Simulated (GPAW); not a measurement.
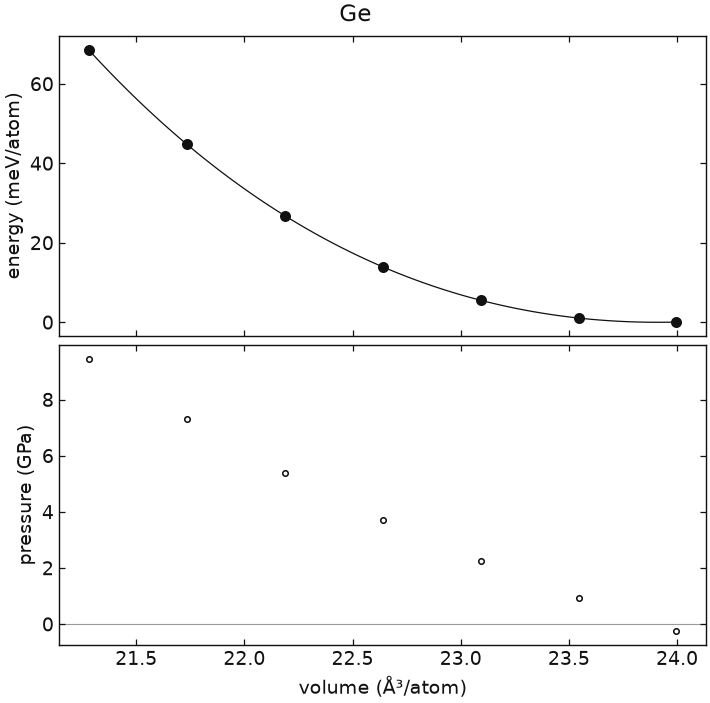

The figure shows the energy and pressure against volume for Ge, space group Fd-3m (No. 227).

Cell as given: a = 4.001 Å, b = 4.001 Å, c = 4.001 Å, α = 60.00°, β = 60.00°, γ = 60.00°; 2 atoms.

How it was computed, with GPAW 26.7.0: PAW DFT in plane waves, on a grid or in atomic orbitals, no spin polarisation; energies at scaled volumes of the given cell, shape and fractions fixed, counted from the fit's minimum, third-order Birch-Murnaghan fit. Level: RPBE with D3.

- k mesh: 8×8×8
- occupations: Fermi–Dirac
- smearing width: 0.05 eV
- potentials: GPAW PAW data sets (gpaw data 1.2.1)
- wave cutoff: 600 eV
- program settings: basis pw

> Give the fitted equation-of-state parameters.

A third-order Birch–Murnaghan fit gives V0 = 23.91 Å³/atom, B0 = 58.4 GPa and B′ = 5.7.

> Read off the course of the pressure.

It falls from 9.45 GPa at volume 21.28 Å³/atom to −0.26 GPa at 24.00 Å³/atom, and changes sign near 23.90 Å³/atom.

Note: the fit and the printed pressures don't fully agree, or the minimum lies near the end of the range.

The RPBE+D3 equation of state behind this (2 atoms in its input) needed 66 s (wall time) on one thread of Arm Neoverse V1. The host was shared, so the time is rough.
